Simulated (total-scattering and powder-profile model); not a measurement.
# Thermal motion in the pair distribution function of Sr₅Bi₃

Sr₅Bi₃ (space group P6₃/mcm, No. 193), a = 9.734 Å and c = 7.572 Å (computed by DFT). G(r) was computed for X-rays from the same positions with three strengths of thermal motion, and cut at Q = 27 Å⁻¹.

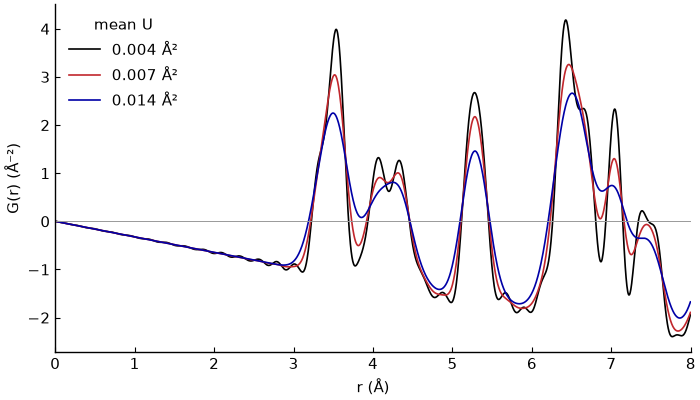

The highest peak shown, at 6.43 Å, sinks from 4.2 to 2.7 Å⁻² as the mean square displacement of the atoms (along one direction) goes from 0.004 to 0.014 Å². A pair's distance spreads by the displacements of both atoms, so its peak has the variance Uᵢ + Uⱼ; the number of pairs, and with it the area, stays. The model lets near neighbours move partly together, which keeps the first peaks sharper than the far ones. The structure is taken as given: this run doesn't tell whether it is the form that the compound takes at room conditions.
